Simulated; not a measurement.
Single-point calculation, with input and output: TiSi

TiSi (P1, 4 atoms in the cell), computed with DFT PBEsol, scalar-relativistic, plane waves, PAW, no spin polarisation.

The structure derives from a Materials Project entry. It belongs to a series of runs on one base structure; here: all atoms moved at random, sigma 0.4 A a component. Figures and captions count atoms from 1; the log counts them from 0 in places.

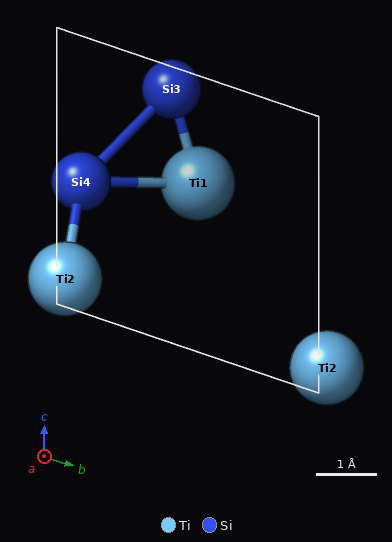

The structure as given in the input (ball-and-stick view of the cell of the calculation, along the a axis; atoms are numbered from 1 in the order of the input).

The input:
```yaml
crystal:
  lattice:
    - [0.0, -1.8028455847, -2.0659937852]
    - [3.7931646537, -1.8028455847, 2.0659937852]
    - [-3.7931646537, -1.8028455847, 2.0659937852]
  atoms:
    - { symbol: Ti, position: [1.2181778849, 0.5391511892, 0.6100455361] }
    - { symbol: Ti, position: [0.7911524444, 0.0316152757, 0.1010472127] }
    - { symbol: Si, position: [0.3031542546, 0.4384934809, -0.0820325738] }
    - { symbol: Si, position: [0.4845154161, 0.0922400542, 0.4724398249] }
basis:
  ecutwfc: 420
kpoints:
  mp_grid: { grid: [12, 8, 8] }
hamiltonian:
  xc: pbesol
scf:
  occupations: { method: gaussian, width: 0.15 }
output:
  forces: true
  stress: true
  eigenvalues: true
```

Launch command:
```bash
dft run input.yaml --threads 1 --pin off --max-ram 2560MiB --backend cpu --events-out ev --progress --plain --runs-dir out
```

Log:
```
Engine: dft, x86_64-unknown-linux-gnu
Pseudopotentials: kind: paw
Pseudopotential: Ti, paw, valence charge 12, recommended cutoff 420 eV (normal), Ti.paw
Pseudopotential: Si, paw, valence charge 4, recommended cutoff 420 eV (normal), Si.paw
Functional definition: PBEsol
  exchange = pbesol_x
  correlation = pbesol_c
Crystal: 4 atoms, lattice volume = 56.513 Å³
Basis set: ecut = 420 eV, 1121 PW (Γ), exchange–correlation on 40×64×64 points (8 copies of the dense FFT grid, shifted against one another)
Bands: 20, of which v1, the nominal top of the filled ones, is band 16 counted from 1 (15 counted from 0)
Symmetry: 1 space group operations
Space group: P1 (ITA 1), of the structure as read, at distance tolerance 3.8e-5 Å
k-points: 388 of 768 (time reversal used)
Non-local potential: Ti, projectors of the file, l = 0: 3, l = 1: 2, l = 2: 3, l = 3: 1
Non-local potential: Si, projectors of the file, l = 0: 2, l = 1: 2, l = 2: 2
PAW form: soft (Blöchl's): semilocal exchange-correlation on the pseudo side does not see the compensation charge
PAW frozen core: Ti, regenerated for the run's functional, and the local potential with it (the file was generated under x = pbe(κ = 0.804, μ = 0.2195149727645171), c = pbe(β = 0.06672455060314922))
PAW frozen core: Si, regenerated for the run's functional, and the local potential with it (the file was generated under x = pbe(κ = 0.804, μ = 0.2195149727645171), c = pbe(β = 0.06672455060314922))
PAW one-centre angular grid: Ti, 590 points (default); XC on 64 Gauss nodes
PAW one-centre angular grid: Si, 110 points (default); XC on 64 Gauss nodes
Initial density: superposition of atomic densities (neutral atoms: chi_scale 0, normalization atom), corrected by the library's trained network
Initial wavefunctions: pseudopotential atomic-orbital guess
Functional: x = pbesol(κ = 0.804, μ = 0.12345679012345678), c = pbesol(β = 0.046)
SCF iter   1: F=—  HF=-6181.991700 eV  |F-HF|=—  |Δ(HF+E_count)|=         —  Δρ=1.38e-2  dr2=8.83e-2  ethr=1.77e-3  ⟨swp⟩=4.8  Hψ=37301  notcnv=0
preconditioner: auto → Kerker (q_TF=auto, 2.482 Å⁻¹)  [metal: Δε(μ)=0.002 eV  Ē_g=4.931 eV  σ=0.150 eV  W_gap=0.01  n_scr=10 (ndim 8)  ℏωp=19.8 eV  f_vac=0.000  D(μ)=2.45/eV (n_scr^D=18)]
SCF iter   2: F=—  HF=-6181.978979 eV  |F-HF|=—  |Δ(HF+E_count)|=   1.27e-2  Δρ=7.61e-3  dr2=3.19e-2  ethr=2.76e-4  ⟨swp⟩=1.0  Hψ=10864  notcnv=0
SCF iter   3: F=—  HF=-6181.972827 eV  |F-HF|=—  |Δ(HF+E_count)|=   6.15e-3  Δρ=1.20e-3  dr2=9.95e-4  ethr=9.97e-5  ⟨swp⟩=2.0  Hψ=10209  notcnv=0
SCF iter   4: F=—  HF=-6181.972660 eV  |F-HF|=—  |Δ(HF+E_count)|=   1.67e-4  Δρ=3.79e-4  dr2=1.01e-4  ethr=3.11e-6  ⟨swp⟩=2.2  Hψ=11132  notcnv=0
SCF iter   5: F=—  HF=-6181.972651 eV  |F-HF|=—  |Δ(HF+E_count)|=   9.83e-6  Δρ=1.20e-4  dr2=9.60e-6  ethr=3.15e-7  ⟨swp⟩=2.0  Hψ=10518  notcnv=0
SCF iter   6: F=—  HF=-6181.972629 eV  |F-HF|=—  |Δ(HF+E_count)|=   2.17e-5  Δρ=2.86e-5  dr2=5.13e-7  ethr=3.00e-8  ⟨swp⟩=2.7  Hψ=13947  notcnv=0
SCF iter   7: F=-6181.972629 eV  HF=-6181.972629 eV  |F-HF|=1.43e-8  |Δ(HF+E_count)|=   6.60e-8  Δρ=7.35e-6  dr2=3.08e-8  ethr=3.13e-10  ⟨swp⟩=5.1  Hψ=32881  notcnv=0
SCF 1 converged in 7 iterations: F = -6181.972629 eV  dr2 = 3.08e-8
  greatest PAW one-centre occupation: 1.001 electrons in one spin orbital (limit 2), on the Ti atom at site 0 (counted from 0), in its partial waves of l = 1
```

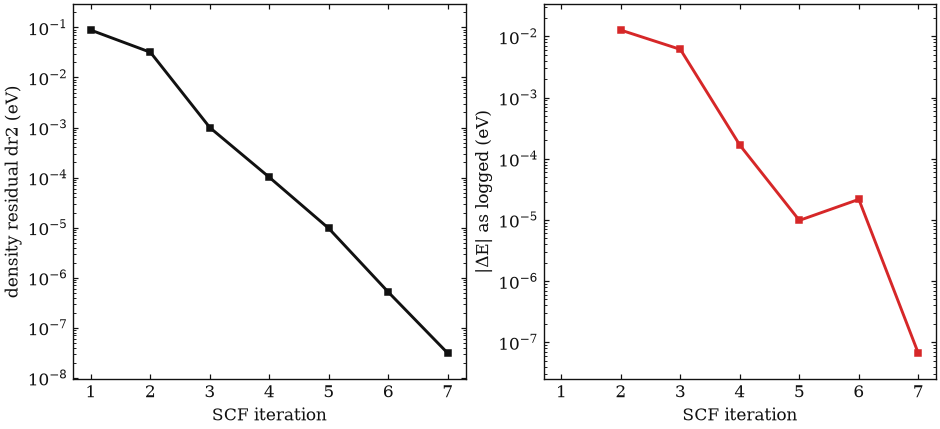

Convergence of the self-consistent field: density residual dr2 and size of the energy change against the SCF iteration. The residual falls at every step.

```
SCF converged after 7 iterations
Free energy (F): -6181.972629 eV
Harris-Foulkes:  -6181.972629 eV  (|F-HF|=1.43e-8)
Internal energy: -6181.944604 eV  (E = F + TS)
E sigma→0 (E₀):  -6181.958616 eV
Entropy (-TS):   -0.028025 eV (-7.006 meV/atom)
Fermi energy:    13.214799 eV
--- Per-component energies (eV) ---
  E_band       = -247.610488
  E_kinetic    = 661.898196
  E_local      = -2108.267814  (includes V_loc(G=0)·N_el)
  E_nonlocal   = 86.375395
  E_hartree    = 910.951314
  E_xc         = -313.913277
  E_vxc        = -350.884303  (∫ρ·V_xc dr)
  E_paw        = -3051.366038  (= ΣΔE_a)
  E_vpaw       = -358.634540  (= ΣTr[D̂ρ^β])
  E_aug_tail   = 0.000241  (compensation charges beyond the density's cutoff)
  E_ewald      = -2367.964511
  E_core_change = 0.341890  (= ΣΔE_core)
  E_smearing   = -0.028025  (= −TS)
  E_closure    = 0.000000  (closes the sum)
  Σ components = -6181.972629   (vs F -6181.972629, Δ=0.00e0)
--- Forces (eV/Å), atoms counted from 1 ---
  atom   1  Ti    27.00312994     8.06966864    -1.05376886
  atom   2  Ti     5.13198104     2.70420045    -7.33453272
  atom   3  Si   -23.35740181    -9.80980534     4.51211329
  atom   4  Si    -8.77771124    -0.96407736     3.87623565
  max |Σ_I F_I| component: 4.74e-5 eV/Å
--- Stress (GPa, compression-positive) ---
      126.132495      43.883732     -30.397344
       43.883724      21.251308     -14.854579
      -30.397325     -14.854574      44.068377
  P = ⅓ Tr σ = 63.8174 GPa (638.174 kbar)
--- Band table (eV; the first three rows and the last of 388) ---
  k-point 0: bands = ["-42.7283", "-42.4960", "-19.6718", "-19.4436", "-19.2415", "-18.7955", "-18.6918", "-18.4461", "1.7540", "6.1265", "8.3808", "9.9793", "10.8709", "12.5602", "12.6843", "13.0306", "13.9993", "14.5348", "14.9346", "15.2240"]
  k-point 1: bands = ["-42.7276", "-42.4967", "-19.6708", "-19.4399", "-19.2345", "-18.7975", "-18.7035", "-18.4468", "1.8560", "5.9021", "8.5552", "9.9862", "10.8761", "12.3826", "12.6369", "12.9938", "13.8454", "14.5225", "14.9201", "15.4739"]
  k-point 2: bands = ["-42.7260", "-42.4983", "-19.6685", "-19.4315", "-19.2140", "-18.8064", "-18.7310", "-18.4484", "2.1405", "5.3829", "8.8863", "10.0877", "10.8354", "12.0598", "12.4578", "12.8618", "13.7944", "14.4931", "14.9075", "15.5776"]
  k-point 387: bands = ["-42.6355", "-42.4125", "-19.5832", "-19.5030", "-19.2632", "-19.1337", "-19.0835", "-18.7422", "5.7938", "7.2880", "8.3239", "9.4109", "10.5552", "11.5928", "12.0272", "12.7544", "13.1332", "13.9425", "15.0080", "15.3123"]
```

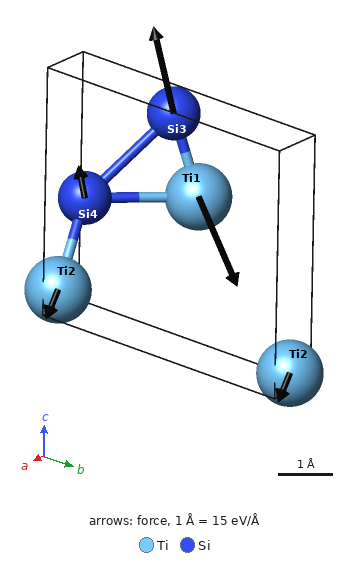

Forces on the atoms as black arrows (ball-and-stick view of the cell of the calculation, seen slightly off an axis; atoms are numbered from 1 in the order of the input). The largest act on Ti1 (28.20 eV/Å); Si3 (25.73 eV/Å); Si4 (9.64 eV/Å); Ti2 (9.35 eV/Å). The geometry is not a stationary point of this energy.

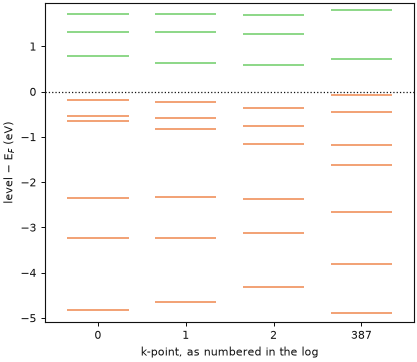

Kohn–Sham levels near the Fermi level (dotted) at the few k-points that the log prints; levels within 0.02 eV of each other stand side by side. The system is metallic on the full mesh.

Key numbers:

| quantity | value |
| --- | --- |
| outcome | converged |
| space group (tolerance 0.01 Å) | P1 (1) |
| electrons treated | 32 |
| free energy | −6181.9726 eV |
| Fermi energy | 13.215 eV |
| gap on the k-point mesh | none (metallic) |
| pressure | 63.82 GPa |
| largest force (length of the vector) | 28.203 eV/Å |
| hardware | 1 thread of Intel Xeon @ 2.50GHz (Skylake/Cascade Lake), 189 GiB of memory available, shared host |
| wall time | 67 s |
| peak memory | 0.71 GiB |
